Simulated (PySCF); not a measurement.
**pentanal (C5H10O): geometry, electronic excitations**

Aim: predict the electronic excitations of pentanal (C5H10O) (`CCCCC=O`).

Computed with PySCF 2.14.0, with density-fitted response routines of our own, on a single molecule in the gas phase. Atoms count from 0, in the outputs and in this text.

**The experiment to reproduce.**

From Muller, Mokrushina, Arlt, J. Chem. Eng. Data 57 (2012) 1231, supporting information: dipole moment (phase not stated) 2.57 D.

The runs below are set against these values where they give the same quantity.

## (1) Starting geometry

16 atoms, charge 0, multiplicity 1; geometry from: MMFF94s. The atoms were then displaced at random by about 0.03 Å, so the start is not that level's minimum.

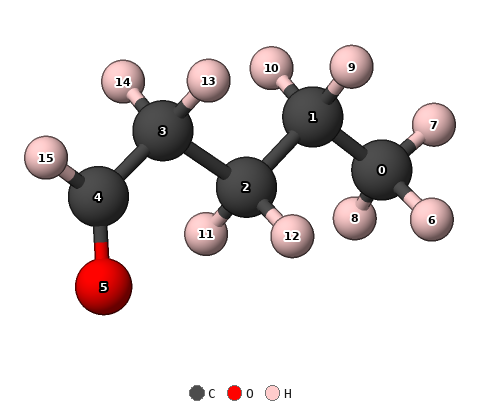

The starting geometry (carbon dark grey, oxygen red, hydrogen pink), atoms numbered; sticks join atoms by distance.

## (2) Geometry optimisation at PBE0-D3(BJ)/def2-SVP

Job settings and geometry (Å):

```
{"job": {"xc": "PBE0", "basis": "def2-SVP", "d3": "d3bj", "grid": 1, "shake": 0.03, "kind": "geom"}, "charge": 0, "multiplicity": 1}
C     -2.301640     0.190840    -0.175360
C     -1.124910    -0.299910     0.461200
C      0.094580     0.188170    -0.270640
C      1.511410    -0.355780     0.405300
C      2.669950     0.075620    -0.297650
O      2.706470     0.848790    -1.251210
H     -2.340030     1.355880    -0.161240
H     -3.207730    -0.073160     0.322430
H     -2.439030    -0.035910    -1.174450
H     -1.092270     0.017220     1.548710
H     -1.175200    -1.390470     0.480450
H      0.142440    -0.107680    -1.277960
H      0.104430     1.322420    -0.265230
H      1.417620    -0.035570     1.483350
H      1.389570    -1.489880     0.392780
H      3.609980    -0.244540     0.205000
```

The run is started by

```
$ OMP_NUM_THREADS=1 python probes_run.py task.json out
```

One launch serves the whole session: the jobs run in the order shown.

Standard output:

```text
step   0  E = -271.22566534  max force = 0.112863
step   1  E = -271.25799330  max force = 0.020185
step   2  E = -271.26082308  max force = 0.008826
step   3  E = -271.26018243  max force = 0.013543
step   4  E = -271.26113387  max force = 0.003790
step   5  E = -271.26125268  max force = 0.001340
step   6  E = -271.26127115  max force = 0.000714
step   7  E = -271.26128164  max force = 0.000405
optimisation converged
```

It took 52 s on 1 thread of Arm Neoverse V1, shared host; peak memory 0.51 GiB.

Step by step: (the energy doesn't fall at every step)

```csv
step,energy from step 0 (eV),largest force component (eV/Å)
0,0.0000,5.8037
1,-0.8797,1.0380
2,-0.9567,0.4539
3,-0.9393,0.6964
4,-0.9651,0.1949
5,-0.9684,0.0689
6,-0.9689,0.0367
7,-0.9692,0.0208
```

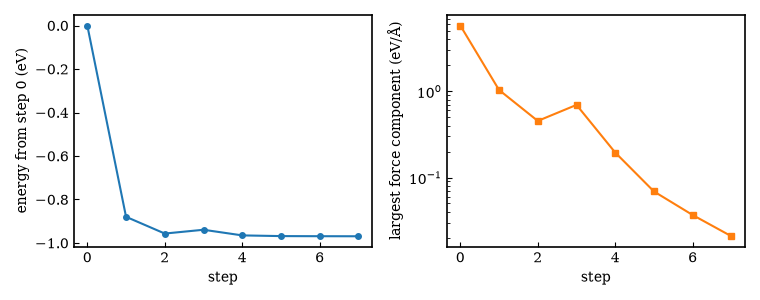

Energy and force, step by step.

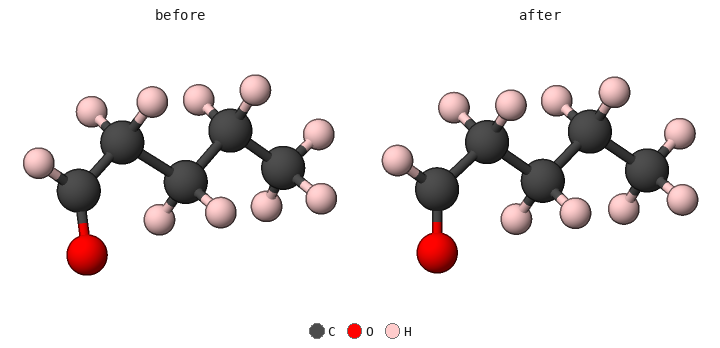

The geometry before (left) and after (right).

Close pairs (by a distance rule), those that changed most:

```csv
bond,before (Å),after (Å),change (Å)
C2–C3,1.661,1.517,-0.144
C0–C1,1.425,1.520,+0.095
C3–C4,1.422,1.501,+0.079
C0–H8,1.034,1.102,+0.068
C0–H6,1.166,1.102,-0.064
C2–H11,1.051,1.103,+0.052
C0–H7,1.067,1.100,+0.033
C3–H14,1.141,1.108,-0.033
```

The end geometry stands in the next job.

```csv
at the end point,value
point group (found at 0.08 Å tolerance),C1
"rotational constants (GHz, main isotopes)","10.446, 1.466, 1.328"
dipole moment (D),2.55
```

## (3) TDDFT and polarisability: PBE0/6-31+G*

Job settings and geometry (Å):

```
{"job": {"kind": "uv", "xc": "PBE0", "basis": "6-31+G*"}, "charge": 0, "multiplicity": 1}
C     -2.388250     0.252849    -0.200988
C     -1.123306    -0.274471     0.455484
C      0.150518     0.186376    -0.239456
C      1.417063    -0.303417     0.437668
C      2.689961     0.068603    -0.266474
O      2.751386     0.657040    -1.312728
H     -2.412940     1.354314    -0.193542
H     -3.292503    -0.104533     0.314359
H     -2.454699    -0.069181    -1.252417
H     -1.096216     0.038387     1.514711
H     -1.147831    -1.378865     0.472827
H      0.152064    -0.152177    -1.289067
H      0.172311     1.288302    -0.292221
H      1.497774     0.062780     1.478744
H      1.422833    -1.406574     0.537490
H      3.627475    -0.253390     0.261092
```

Method: TDDFT PBE0/6-31+G*, vertical, gas phase, core orbitals frozen in the response.

Standard output:

```text
coarse grid: 12720 points
cycle   1  E = -271.3733782604  dE =  5.687e-01  |g| = 7.630e-01  |ddm| = 3.784e+00
cycle   2  E = -270.9809191488  dE =  3.925e-01  |g| = 1.588e+00  |ddm| = 7.641e+00
cycle   3  E = -271.4982819214  dE = -5.174e-01  |g| = 1.537e-01  |ddm| = 6.862e+00
cycle   4  E = -271.5035652343  dE = -5.283e-03  |g| = 5.742e-02  |ddm| = 4.653e-01
cycle   5  E = -271.5043458215  dE = -7.806e-04  |g| = 8.026e-03  |ddm| = 1.305e-01
cycle   6  E = -271.5043590362  dE = -1.321e-05  |g| = 3.166e-03  |ddm| = 1.923e-02
cycle   7  E = -271.5043613112  dE = -2.275e-06  |g| = 7.336e-04  |ddm| = 8.519e-03
final grid: 120968 points
cycle   8  E = -271.4513850216  dE = -2.211e-05  |g| = 1.148e-02  |ddm| = 9.547e-02
cycle   9  E = -271.4513301761  dE =  5.485e-05  |g| = 2.021e-02  |ddm| = 4.337e-02
cycle  10  E = -271.4514136988  dE = -8.352e-05  |g| = 2.841e-03  |ddm| = 2.679e-02
cycle  11  E = -271.4514155090  dE = -1.810e-06  |g| = 1.307e-04  |ddm| = 5.669e-03
cycle  12  E = -271.4514155120  dE = -3.008e-09  |g| = 8.045e-05  |ddm| = 5.814e-04
cycle  13  E = -271.4514155136  dE = -1.624e-09  |g| = 1.539e-05  |ddm| = 2.268e-04
cycle  14  E = -271.4514155137  dE = -5.764e-11  |g| = 3.089e-06  |ddm| = 5.312e-05
converged SCF energy = -271.4514155137

Static polarisability (au): isotropic 61.551, principal 49.661 64.013 70.980

Singlet excitations
state   eV       nm        f      main configurations
  1   4.4179    280.6   0.00021   H->L 0.99
  2   6.7839    182.8   0.03558   H->L+1 0.88
  3   7.2720    170.5   0.03493   H->L+2 0.66, H->L+5 0.22, H->L+3 0.09
  4   7.4592    166.2   0.00119   H->L+3 0.71, H->L+1 0.10, H->L+6 0.09
  5   7.5156    165.0   0.00593   H->L+4 0.92
  6   7.6200    162.7   0.01091   H-1->L 0.95
  7   7.7908    159.1   0.06466   H->L+5 0.70, H->L+2 0.20
  8   7.8752    157.4   0.00042   H-2->L 0.91
  9   7.8876    157.2   0.00207   H-3->L 0.89
 10   8.1701    151.8   0.00932   H->L+6 0.76, H->L+3 0.10

Triplet excitations (Tamm-Dancoff, eV): 3.7849 6.0354 6.5641 7.1398
```

Run time: 16 s. Hardware: 1 thread of Arm Neoverse V1, shared host; peak memory 0.56 GiB.

Frontier orbitals and where they lie:

```csv
orbital,eV,atoms
HOMO−3,-9.80,"C0 24 %, C3 19 %, C2 19 %"
HOMO−2,-9.53,"C1 26 %, C2 24 %, C0 16 %"
HOMO−1,-9.22,"C1 21 %, C2 16 %, H9 12 %"
HOMO,-7.42,"O5 63 %, C3 12 %, H15 11 %"
LUMO,-0.59,"C4 59 %, O5 32 %"
LUMO+1,0.46,"C3 34 %, C4 26 %, C1 16 %"
LUMO+2,0.72,"C0 35 %, C1 21 %, C2 17 %"
```

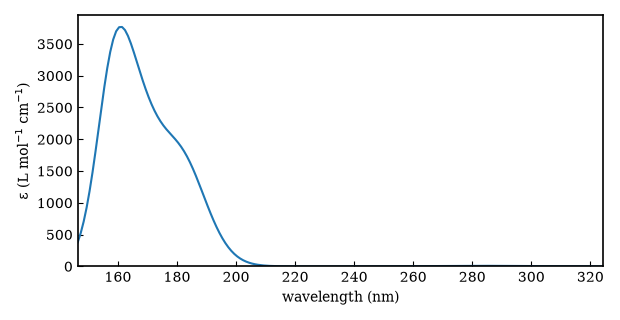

Absorption spectrum: each of the 10 states is a Gaussian band of 0.4 eV half-width at 1/e. Beyond the last state computed it falls off for lack of states.

Further results of this job:

```csv
property,computed,measured
dipole moment (D),2.80,2.57
polarisability (Å³),9.12,–
HOMO–LUMO gap (eV),6.83,–
−ε(HOMO) (eV),7.42,–
```

Measured: unstated (gas or solution; conformer average); Muller, Mokrushina, Arlt, J. Chem. Eng. Data 57 (2012) 1231, supporting information.

## (4) Outcome

| quantity | value |
| --- | --- |
| point group | C1 |
| rotational constants (main isotopes) | 10.45, 1.47, 1.33 GHz |
| lowest singlet (PBE0/6-31+G*) | 4.42 eV (281 nm), f = 0.000 |
| brightest single state of those computed | state 7, 7.79 eV, f = 0.065 |
| lowest triplet | 3.78 eV |

The start was shaken at random, so part of the energy gained undoes that. Relaxing lowered the energy by 0.969 eV in 7 steps; the close pair that moved most is C2–C3, from 1.661 to 1.517 Å. No frequency check was run at this level, so the end point may be a saddle. The first singlet state (HOMO→LUMO 0.99) lies at 4.42 eV and is dark; of the 10 states computed, the strongest absorption comes from state 7 at 7.79 eV. The lowest triplet lies 0.63 eV below the lowest singlet (triplets in Tamm-Dancoff, singlets in full TDDFT). States above −ε(HOMO) lie where TDDFT describes them poorly and they hang on the basis; the brightest is among them. The dipole moment, 2.80 D, compares with 2.57 D measured (one conformer here).
